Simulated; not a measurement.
# KF (Pm-3m): converging a phonon calculation

Wanted: convergence of the phonons of KF (Pm-3m) against cost.

Main program and level: unnamed code; DFT LDA, scalar-relativistic, plane waves, PAW; PAW set soft_1.

### 1. The structure

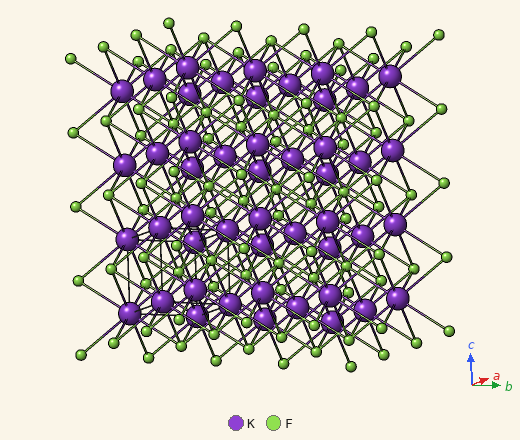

The starting structure, seen from a free direction (potassium purple, fluorine green). 2×3×3 cells are drawn. Some periodic images of atoms are drawn too.

### 2. Relaxing to small forces for the phonons

Phonons need a cell at rest on their own settings, so the relaxation is repeated with tight tolerances on forces and stress, using the mesh and the filling of the phonon run that follows.

input.yaml reads:

```yaml
crystal:
  lattice:
    - [3.0831865733, 0.0, 0.0]
    - [0.0, 3.0831865733, 0.0]
    - [0.0, 0.0, 3.0831865733]
  atoms:
    - { symbol: K, position: [0.0, 0.0, 0.0] }
    - { symbol: F, position: [0.5, 0.5, 0.5] }
kpoints:
  mp_grid: { grid: [8, 8, 8] }
hamiltonian:
  xc: lda
  pseudopotentials: { kind: paw, paw: { folder: soft_1 }, xc_functional: pbe }
scf:
  occupations: { method: fixed }
output:
  forces: true
  stress: true
  eigenvalues: true
  write_density: true
  write_potential: true
  elf: true
  volumetric_format: npy
relax:
  adjacent_minimum: "off"
  f_tol: 0.001
  max_steps: 60
  cell: { stress_tol: 0.01 }
```

Command:

```sh
$ dft run input.yaml --threads 4 --pin off --max-ram 10240MiB --backend cpu --events-out ev --progress --plain --runs-dir out
```

Numbers of over 12 decimals in the logs are rounded to 6 here.

Output:

```text
Engine: dft, aarch64-unknown-linux-gnu
Pseudopotentials: kind: paw
Pseudopotential: K, paw, valence charge 9, recommended cutoff 420 eV (normal), soft_1/K.paw
Pseudopotential: F, paw, valence charge 7, recommended cutoff 420 eV (normal), soft_1/F.paw
Functional definition: SPW92
  exchange = slater_x
  correlation = pw_c
Crystal: 2 atoms, lattice volume = 29.309 Å³
[...]
--- Relaxed structure (1 steps of the walk, 1 accepted, 1 SCFs on fresh bases) ---
  F+E_penalty+E_count = -2292.67955112 eV   max|allowed force component| = 5.206e-29 eV/Å   (the final SCF, on the basis selected at the relaxed cell)
  cell:  # Å, volume = 29.3089 Å³
    - [3.0831865733, 0.0, 0.0]
    - [0.0, 3.0831865733, 0.0]
    - [0.0, 0.0, 3.0831865733]
  atoms:
    - { symbol: K, position: [0.0, 0.0, 0.0] }
    - { symbol: F, position: [0.500000, 0.500000, 0.500000] }
[key lines of the parts left out:]
SCF converged after 7 iterations
Free energy (F): -2292.679551 eV
Fermi energy:    3.632213 eV
P = ⅓ Tr σ = -0.0002 GPa (-0.002 kbar)
```

The job ended after 0.6 s (4 threads of Arm Neoverse V2, shared host; peak memory 0.33 GiB; 1.9 s of CPU time).

Little changed from the start: no atom moved by 0.005 Å and no cell edge by 0.1 %.

Numbers from this step:

```
pressure           : -2.47e-4 GPa
gap on the k-mesh  : 7.220 eV
volume per atom    : 14.65 Å³
direct gap on mesh : 7.222 eV
```

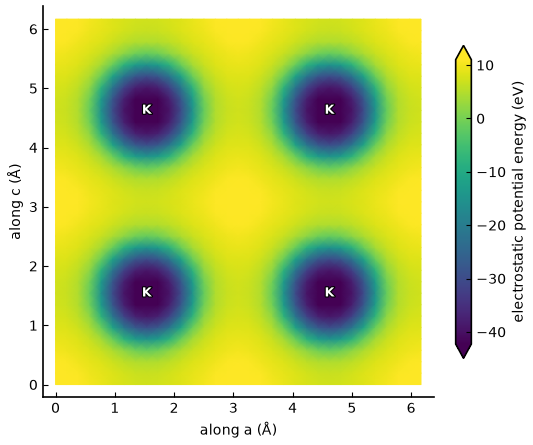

Electrostatic potential energy in the ac plane at fractional y = 0.000, with atoms of K within 0.2 Å of it. With pseudopotentials it is smooth inside the atoms' cores, unlike the true potential. The map starts off the cell's origin, so that atoms lie inside it.

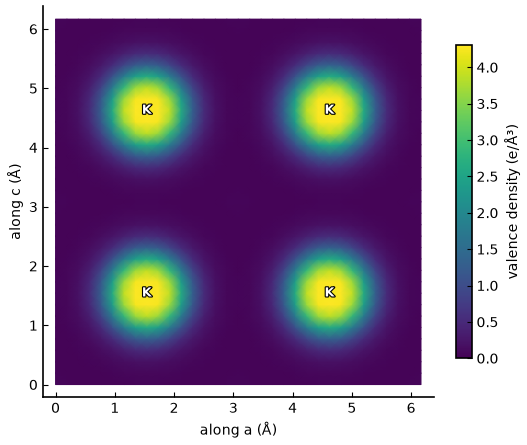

Valence density in the ac plane at fractional y = 0.000, with atoms of K within 0.2 Å of it. It is the smooth field of the valence electrons, not physical close to the nuclei. The map starts off the cell's origin, so that atoms lie inside it.

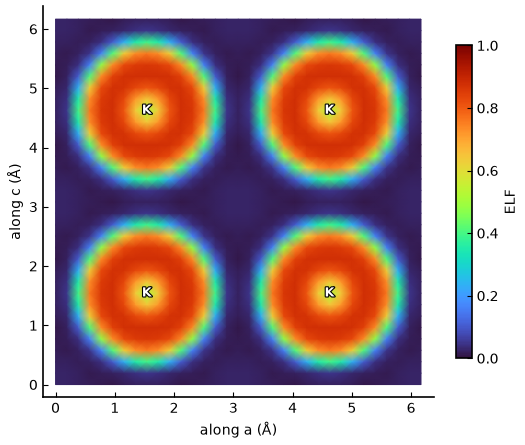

ELF in the ac plane at fractional y = 0.000, with atoms of K within 0.2 Å of it. It is the smooth field of the valence electrons, not physical close to the nuclei. The map starts off the cell's origin, so that atoms lie inside it.

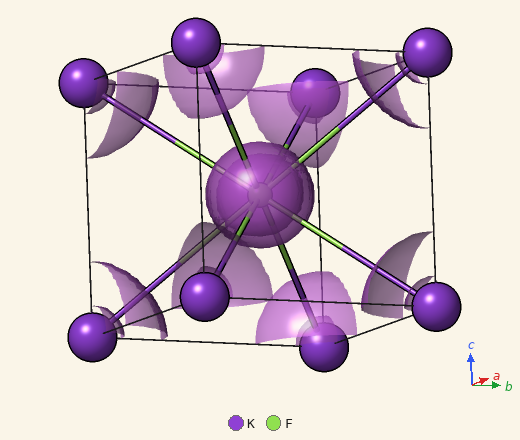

Surface of ELF = 0.8.

The forces vanish by symmetry and the pressure is 0.000 GPa, within the tolerances set. The cell now holds 14.65 Å³/atom.

### 3. Response at finite wavevector

Stability and thermal properties need the whole zone. Linear response on a 4×4×4 q mesh gives force constants as far as a supercell of that size would, and the tensors from the zone-centre run are typed in so that the long-range dipole term is interpolated apart.

input.yaml, the sections that differ from step 2:

```yaml
output:
  eigenvalues: true
phonons:
  method: dfpt
  qmesh: [4, 4, 4]
  temperatures: { t_max: 1000, t_step: 50 }
  qpath:
    path:
      - [[0.0, 0.0, 0.0], [0.0, 0.5, 0.0], [0.5, 0.5, 0.0], [0.0, 0.0, 0.0], [0.5, 0.5, 0.5], [0.0, 0.5, 0.0]]
      - [[0.5, 0.5, 0.5], [0.5, 0.5, 0.0]]
    npoints: 10
  non_analytic_term:
    high_frequency_dielectric_tensor: [[2.312, 0.0, 0.0], [0.0, 2.312, 0.0], [0.0, 0.0, 2.312]]
    born_effective_charges:
      - { species: K, tensor: [[1.1926, 0.0, 0.0], [0.0, 1.1926, 0.0], [0.0, 0.0, 1.1926]] }
      - { species: F, tensor: [[-1.1926, 0.0, 0.0], [0.0, -1.1926, 0.0], [0.0, 0.0, -1.1926]] }
    source: "zone-centre run at this cell"
# crystal, kpoints, hamiltonian, scf: as in step 2
# relax: removed
```

Output:

```text
[...]
Crystal: 2 atoms, lattice volume = 29.309 Å³
Basis set: ecut = 420 eV, 587 PW (Γ), exchange–correlation on 48×48×48 points (8 copies of the dense FFT grid, shifted against one another)
Bands: 12, of which v1, the nominal top of the filled ones, is band 8 counted from 1 (7 counted from 0)
Symmetry: 48 space group operations
k-points: 35 of 512
[...]
SCF iter   1: F=—  HF=-2296.076326 eV  |F-HF|=—  |Δ(HF+E_count)|=         —  Δρ=2.35e-1  dr2=1.37e1  ethr=3.10e-3  ⟨swp⟩=4.7  Hψ=2395  notcnv=0  defer=26
[...]
SCF iter  10: F=-2292.679552 eV  HF=-2292.679552 eV  |F-HF|=1.82e-12  |Δ(HF+E_count)|=  4.76e-10  Δρ=8.76e-8  dr2=2.12e-12  ethr=1.00e-12  ⟨swp⟩=5.0  Hψ=2473  notcnv=0
SCF 1 converged in 10 iterations: F = -2292.679552 eV  dr2 = 2.12e-12
[...]
NSCF: frozen V_eff on 35 k-points
[...]
DFPT response loops at q = (0, 0, 0) (fractional): preconditioner auto → none (the input reference at scf.mixing.eps_inf says where Resta's filter doesn't serve); β = 0.50; Broyden in place of MSR1
[...]
SCF converged after 10 iterations
Free energy (F): -2292.679552 eV
[...]
Internal energy: -2292.679552 eV  (E = F + TS)
E sigma→0 (E₀):  -2292.679552 eV
Fermi energy:    3.632211 eV
[...]
--- Band table (eV; the first three rows and the last of 35) ---
  k-point 0: bands = [... 4 lower, -5.5549, 3.6307, 3.6307, 3.6307, 10.8527, 11.8911, 11.8911, 18.3350]
  k-point 1: bands = [... 4 lower, -5.5261, 3.3642, 3.5995, 3.5995, 11.3271, 12.0338, 12.3665, 18.0513]
  k-point 2: bands = [... 4 lower, -5.4555, 2.7935, 3.5214, 3.5214, 12.3997, 12.4164, 13.6533, 17.4697]
  k-point 34: bands = [... 4 lower, -6.4246, 2.2118, 2.2118, 2.2118, 14.7229, 14.7229, 14.7229, 20.2489]
--- Phonons (Γ-DFPT): 2 representative perturbations + reference (Σ response iterations 6) ---
  ASR residual: 6.587e-5 → 0.000e0 eV/Å²; symmetrization residual: 2.918e-7 eV/Å²
  ASR residual per site (eV/Å²): 7.42e-6 6.59e-5
  Γ frequencies (cm⁻¹): 0.00 0.00 0.00 180.81 180.81 180.81
--- Phonons (arbitrary-q DFPT): 10 irreducible q on the 4×4×4 mesh ---
  q = [0.0000, 0.0000, 0.0000] (star 1, of the zone-centre solve; hermiticity 3.80e-7, symmetrization 5.11e-13): -0.00 -0.00 0.00 180.81 180.81 180.81
  q = [0.0000, 0.0000, 0.2500] (star 6, 4 solved perturbations in 640 linear systems a pass and spin channel, the states on 200 of 512 k-point pairs; hermiticity 1.14e-7, symmetrization 1.35e-13): 56.95 56.95 151.42 170.14 170.14 324.30
[...]
q = [0.0000, 0.2500, -0.5000] (star 12, 6 solved perturbations on 200 of 512 k-point pairs; hermiticity 2.88e-7, symmetrization 1.33e-14): 78.02 147.07 150.75 193.72 214.53 261.05
[...]
sum rule: each row above includes the acoustic sum rule's correction from the zone centre's row sums; it moved no ω² by more than (0.97 cm⁻¹)²
  mesh force constants: q→R imaginary residual 7.49e-19; ASR residual 6.587e-5 → 0.000e0 eV/Å²; symmetrization residual 3.109e-15 eV/Å²
  interpolated dispersion: 63 rows × 6 modes
  density of states and harmonic sums: on the 20×20×20 q-mesh, interpolated from the force constants of a 4×4×4 supercell (with the dipole–dipole term of supplied tensors)
  largest difference from the sums on the solved wave vectors: F 7.80e-3 eV, S 1.18e-5 and C_V 3.99e-6 eV/K
  zero-point energy: 0.065312 eV/cell   skipped modes (ω ≤ 0): 3   left out of the sums: 6.25e-5 of the cell's modes: C_V's classical limit lies that fraction below 3 k_B per atom; for a crystal, a wire or a layer, F and S can be off by more, and a phonons.interpolated_qmesh denser along its periods is the remedy for the sampling
```

Run time: 32 s. Hardware: 4 threads; peak memory 0.63 GiB.

Numbers from this step:

```
sum-rule residual before enforcement                    : 6.59e-5 eV/Å²
lowest frequency on the path                            : 0 cm⁻¹
point group                                             : m-3m
highest frequency on the path or at a solved wavevector : 336.9 cm⁻¹
mean frequency                                          : 175.6 cm⁻¹
Debye temperature (second moment)                       : 344 K
logarithmic mean frequency                              : 164.2 cm⁻¹
highest optical mode at the zone centre (no LO-TO term) : 180.8 cm⁻¹
lowest optical zone-centre mode                         : 180.8 cm⁻¹
lowest mode on the q mesh (acoustic modes at Γ apart)   : 56.95 cm⁻¹
zero-point energy per atom                              : 32.66 meV
heat capacity at 300 K                                  : 23.39 J/(mol atoms K)
vibrational entropy at 300 K                            : 31.69 J/(mol atoms K)
```

Frequencies (cm⁻¹) solved at each irreducible wavevector; negative means imaginary. Frequencies by wavevector, by row:

| q in reciprocal lattice units | star | mode 1 | mode 2 | mode 3 | mode 4 | mode 5 | mode 6 |
| --- | --- | --- | --- | --- | --- | --- | --- |
| 0 0 0 | 1 | 0 | 0 | 0 | 180.8 | 180.8 | 180.8 |
| 0 0 0.25 | 6 | 57 | 57 | 151.4 | 170.1 | 170.1 | 324.3 |
| 0 0 -0.5 | 3 | 87 | 87 | 155.4 | 155.4 | 234.5 | 295.3 |
| 0 0.25 0.25 | 12 | 66.1 | 131.4 | 159.9 | 164.3 | 207.6 | 281.9 |
| 0 0.25 -0.5 | 12 | 78 | 147.1 | 150.8 | 193.7 | 214.5 | 261.1 |
| 0 -0.5 -0.5 | 3 | 67.9 | 138.2 | 182.8 | 182.8 | 231.1 | 231.1 |
| 0.25 0.25 0.25 | 8 | 134.2 | 134.2 | 164.1 | 202 | 202 | 250 |
| 0.25 0.25 -0.5 | 12 | 136.6 | 147.4 | 188.4 | 196.3 | 201.7 | 244 |
| 0.25 -0.5 -0.5 | 6 | 133.2 | 178.3 | 178.3 | 193.6 | 230 | 230 |
| -0.5 -0.5 -0.5 | 1 | 172.5 | 172.5 | 172.5 | 229.8 | 229.8 | 229.8 |

Interpolated from a 4×4×4 q mesh, with the LO-TO term (at Γ the limit along the path; where Γ stands inside the path, tables give the limit on arrival). Phonon branches along the path, in cm⁻¹:

| point | branch 1 | branch 2 | branch 3 | branch 4 | branch 5 | branch 6 |
| --- | --- | --- | --- | --- | --- | --- |
| Γ | 0 | 0 | 0 | 181 | 181 | 337 |
| X | 87 | 87 | 155 | 155 | 234 | 295 |
| M | 68 | 138 | 183 | 183 | 231 | 231 |
| Γ | 0 | 0 | 0 | 181 | 181 | 337 |
| R | 172 | 172 | 172 | 230 | 230 | 230 |
| X | 87 | 87 | 155 | 155 | 234 | 295 |
| jump to R | 172 | 172 | 172 | 230 | 230 | 230 |
| M | 68 | 138 | 183 | 183 | 231 | 231 |

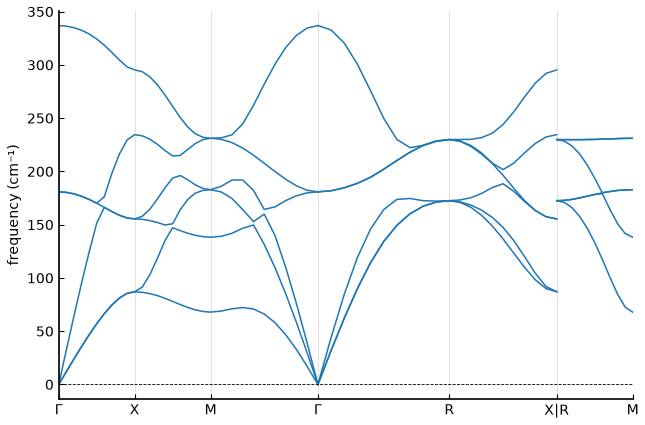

Phonon branches along the path.

Symmetry leaves 10 wavevectors to solve. The lowest mode among them, the acoustic zeros apart, lies at q = (0, 0, 0.25) and is real, 57.0 cm⁻¹.

### 4. Another q mesh, q mesh 2×2×2

The q mesh is changed to 2×2×2, to see how far the force constants must reach.

Edit input.yaml of step 3 so:

```diff
@@ -19,3 +19,3 @@
   method: dfpt
-  qmesh: [4, 4, 4]
+  qmesh: [2, 2, 2]
   temperatures: { t_max: 1000, t_step: 50 }
```

Output:

```text
[...]
Crystal: 2 atoms, lattice volume = 29.309 Å³
Basis set: ecut = 420 eV, 587 PW (Γ), exchange–correlation on 48×48×48 points (8 copies of the dense FFT grid, shifted against one another)
Bands: 12, of which v1, the nominal top of the filled ones, is band 8 counted from 1 (7 counted from 0)
Symmetry: 48 space group operations
k-points: 35 of 512
[...]
SCF iter   1: F=—  HF=-2296.076326 eV  |F-HF|=—  |Δ(HF+E_count)|=         —  Δρ=2.35e-1  dr2=1.37e1  ethr=3.10e-3  ⟨swp⟩=4.7  Hψ=2395  notcnv=0  defer=26
[...]
SCF iter  10: F=-2292.679552 eV  HF=-2292.679552 eV  |F-HF|=1.82e-12  |Δ(HF+E_count)|=  4.76e-10  Δρ=8.76e-8  dr2=2.12e-12  ethr=1.00e-12  ⟨swp⟩=5.0  Hψ=2473  notcnv=0
SCF 1 converged in 10 iterations: F = -2292.679552 eV  dr2 = 2.12e-12
[...]
SCF converged after 10 iterations
Free energy (F): -2292.679552 eV
[...]
Internal energy: -2292.679552 eV  (E = F + TS)
E sigma→0 (E₀):  -2292.679552 eV
Fermi energy:    3.632211 eV
[...]
--- Band table (eV; the first three rows and the last of 35) ---
  k-point 0: bands = [... 4 lower, -5.5549, 3.6307, 3.6307, 3.6307, 10.8527, 11.8911, 11.8911, 18.3350]
  k-point 1: bands = [... 4 lower, -5.5261, 3.3642, 3.5995, 3.5995, 11.3271, 12.0338, 12.3665, 18.0513]
  k-point 2: bands = [... 4 lower, -5.4555, 2.7935, 3.5214, 3.5214, 12.3997, 12.4164, 13.6533, 17.4697]
  k-point 34: bands = [... 4 lower, -6.4246, 2.2118, 2.2118, 2.2118, 14.7229, 14.7229, 14.7229, 20.2489]
[...]
ASR residual: 6.587e-5 → 0.000e0 eV/Å²; symmetrization residual: 2.918e-7 eV/Å²
  ASR residual per site (eV/Å²): 7.42e-6 6.59e-5
  Γ frequencies (cm⁻¹): 0.00 0.00 0.00 180.81 180.81 180.81
--- Phonons (arbitrary-q DFPT): 4 irreducible q on the 2×2×2 mesh ---
[...]
interpolated dispersion: 63 rows × 6 modes
[...]
```

It took 6.8 s on 4 threads; peak memory 0.49 GiB.

Numbers from this step:

* mean frequency: 174.9 cm⁻¹
* lowest mode on the q mesh (acoustic modes at Γ apart): 67.93 cm⁻¹

Frequencies (cm⁻¹) solved at each irreducible wavevector; negative means imaginary. Frequencies by wavevector, by row:

| q in reciprocal lattice units | star | mode 1 | mode 2 | mode 3 | mode 4 | mode 5 | mode 6 |
| --- | --- | --- | --- | --- | --- | --- | --- |
| 0 0 0 | 1 | 0 | 0 | 0 | 180.8 | 180.8 | 180.8 |
| 0 0 -0.5 | 3 | 87 | 87 | 155.4 | 155.4 | 234.5 | 295.3 |
| 0 -0.5 -0.5 | 3 | 67.9 | 138.2 | 182.8 | 182.8 | 231.1 | 231.1 |
| -0.5 -0.5 -0.5 | 1 | 172.5 | 172.5 | 172.5 | 229.8 | 229.8 | 229.8 |

Interpolated from a 2×2×2 q mesh, rough between the solved points, with the LO-TO term (at Γ the limit along the path; where Γ stands inside the path, tables give the limit on arrival). Phonon branches along the path, in cm⁻¹:

(Unchanged from step 3.)

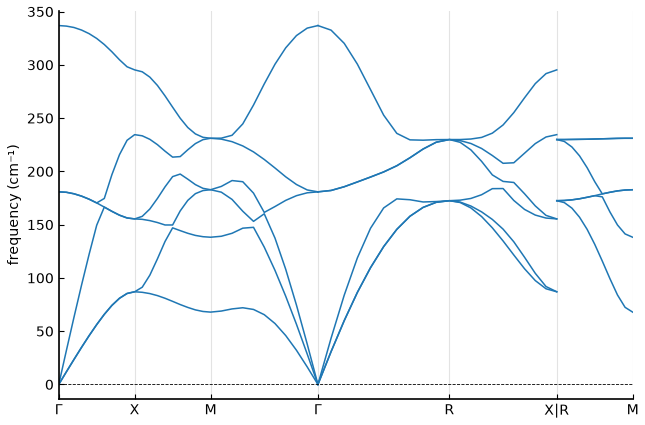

Phonon branches along the path.

The mean frequency is 174.9 cm⁻¹, -0.7 cm⁻¹ against the base run.

On this path the spectrum ends at 337 cm⁻¹ (at Γ). No branch goes imaginary on this path.

### 5. Another q mesh, k-mesh 9×9×9, q mesh 3×3×3

The q mesh is changed to 3×3×3, to see how far the force constants must reach; the k mesh is 9×9×9, against 8×8×8 in the base run, so that the q mesh divides it.

Edit input.yaml of step 4 so:

```diff
@@ -9,3 +9,3 @@
 kpoints:
-  mp_grid: { grid: [8, 8, 8] }
+  mp_grid: { grid: [9, 9, 9] }
 hamiltonian:
@@ -19,3 +19,3 @@
   method: dfpt
-  qmesh: [2, 2, 2]
+  qmesh: [3, 3, 3]
   temperatures: { t_max: 1000, t_step: 50 }
```

Output:

```text
[...]
Crystal: 2 atoms, lattice volume = 29.309 Å³
Basis set: ecut = 420 eV, 587 PW (Γ), exchange–correlation on 48×48×48 points (8 copies of the dense FFT grid, shifted against one another)
Bands: 12, of which v1, the nominal top of the filled ones, is band 8 counted from 1 (7 counted from 0)
Symmetry: 48 space group operations
k-points: 35 of 729
[...]
k-point 34: bands = [... 4 lower, -6.4072, 2.2694, 2.2694, 2.3466, 14.5870, 14.7694, 14.7694, 19.0217]
[...]
ASR residual: 4.809e-5 → 0.000e0 eV/Å²; symmetrization residual: 8.819e-7 eV/Å²
  ASR residual per site (eV/Å²): 7.04e-6 4.81e-5
  Γ frequencies (cm⁻¹): 0.00 0.00 0.00 180.81 180.81 180.81
--- Phonons (arbitrary-q DFPT): 4 irreducible q on the 3×3×3 mesh ---
[...]
interpolated dispersion: 63 rows × 6 modes
[...]
[key lines of the parts left out:]
SCF converged after 10 iterations
Free energy (F): -2292.679719 eV
Fermi energy:    3.630767 eV
```

Wall time 16 s (4 threads); peak memory 0.66 GiB; 60 s of CPU time.

The mean frequency is 175.5 cm⁻¹, -0.1 cm⁻¹ against the base run, whose k mesh differs too.

### 6. Another q mesh, k-mesh 12×12×12, q mesh 6×6×6

The q mesh is changed to 6×6×6, to see how far the force constants must reach; the k mesh is 12×12×12, against 8×8×8 in the base run, so that the q mesh divides it.

Edit input.yaml of step 5 so:

```diff
@@ -9,3 +9,3 @@
 kpoints:
-  mp_grid: { grid: [9, 9, 9] }
+  mp_grid: { grid: [12, 12, 12] }
 hamiltonian:
@@ -19,3 +19,3 @@
   method: dfpt
-  qmesh: [3, 3, 3]
+  qmesh: [6, 6, 6]
   temperatures: { t_max: 1000, t_step: 50 }
```

Output:

```text
[...]
Crystal: 2 atoms, lattice volume = 29.309 Å³
Basis set: ecut = 420 eV, 587 PW (Γ), exchange–correlation on 48×48×48 points (8 copies of the dense FFT grid, shifted against one another)
Bands: 12, of which v1, the nominal top of the filled ones, is band 8 counted from 1 (7 counted from 0)
Symmetry: 48 space group operations
k-points: 84 of 1728
[...]
k-point 83: bands = [... 4 lower, -6.4246, 2.2118, 2.2118, 2.2118, 14.7229, 14.7229, 14.7229, 20.2490]
[...]
ASR residual: 7.443e-5 → 0.000e0 eV/Å²; symmetrization residual: 1.684e-7 eV/Å²
  ASR residual per site (eV/Å²): 7.82e-6 7.44e-5
  Γ frequencies (cm⁻¹): 0.00 0.00 0.00 180.81 180.81 180.81
--- Phonons (arbitrary-q DFPT): 20 irreducible q on the 6×6×6 mesh ---
[...]
interpolated dispersion: 63 rows × 6 modes
[...]
[key lines of the parts left out:]
SCF converged after 10 iterations
Free energy (F): -2292.679656 eV
Fermi energy:    3.632236 eV
```

Wall time 4.5 min (4 threads); peak memory 1.7 GiB.

Frequencies (cm⁻¹) solved at each irreducible wavevector; negative means imaginary. Frequencies by wavevector, by row:

| q in reciprocal lattice units | star | mode 1 | mode 2 | mode 3 | mode 4 | mode 5 | mode 6 |
| --- | --- | --- | --- | --- | --- | --- | --- |
| 0 0 0 | 1 | 0 | 0 | 0 | 180.8 | 180.8 | 180.8 |
| 0 0 0.1667 | 6 | 39.2 | 39.2 | 104.9 | 175.8 | 175.8 | 331.4 |
| 0 0 0.3333 | 6 | 72.1 | 72.1 | 163.6 | 163.6 | 191.2 | 314.1 |
| 0 0 -0.5 | 3 | 87 | 87 | 155.4 | 155.4 | 234.5 | 295.3 |
| 0 0.1667 0.1667 | 12 | 50.8 | 93.7 | 120.6 | 170.8 | 194.7 | 310.9 |
| 0 0.1667 0.3333 | 24 | 71.6 | 114.2 | 158.9 | 186 | 190.8 | 291.2 |
| 0 0.1667 -0.5 | 12 | 82.6 | 124.1 | 151.3 | 177.6 | 223.5 | 278.3 |
| 0 0.3333 0.3333 | 12 | 72.1 | 148.6 | 159.6 | 189.6 | 219.7 | 250.4 |
| 0 0.3333 -0.5 | 12 | 73.2 | 142.7 | 170.9 | 193.7 | 218.6 | 244.3 |
| 0 -0.5 -0.5 | 3 | 67.9 | 138.2 | 182.8 | 182.8 | 231.1 | 231.1 |
| 0.1667 0.1667 0.1667 | 8 | 98.6 | 98.6 | 128.8 | 190.8 | 190.8 | 292.3 |
| 0.1667 0.1667 0.3333 | 24 | 108.9 | 117 | 182.1 | 183.2 | 189.6 | 273.1 |
| 0.1667 0.1667 -0.5 | 12 | 114.5 | 125 | 174.2 | 177.1 | 214.2 | 265.3 |
| 0.1667 0.3333 0.3333 | 24 | 110.9 | 159 | 176.6 | 184.2 | 217.9 | 240.8 |
| 0.1667 0.3333 -0.5 | 24 | 110.7 | 167.1 | 171.5 | 190.7 | 216.3 | 240.2 |
| 0.1667 -0.5 -0.5 | 6 | 106.4 | 169.5 | 180.8 | 180.8 | 230.4 | 230.4 |
| 0.3333 0.3333 0.3333 | 8 | 157 | 157 | 175.1 | 215 | 215 | 224 |
| 0.3333 0.3333 -0.5 | 12 | 155.6 | 161.6 | 181 | 213.8 | 213.8 | 232.7 |
| 0.3333 -0.5 -0.5 | 6 | 154.5 | 175.6 | 175.6 | 213.3 | 229.8 | 229.8 |
| -0.5 -0.5 -0.5 | 1 | 172.5 | 172.5 | 172.5 | 229.9 | 229.9 | 229.9 |

The mean frequency is 175.6 cm⁻¹, +0.0 cm⁻¹ against the base run, whose k mesh differs too.

(Part 1 of 3 ends here.)

[Logs are printed without paths, hosts, clocks, repeated set-up lines and the standing remarks that a program may print on its own settings, such as how far it seeks lower states.]

[Hosts, paths, dates, database ids (printed as entryN), source tags and the programs' standing remarks are cut or masked in the printed files.]
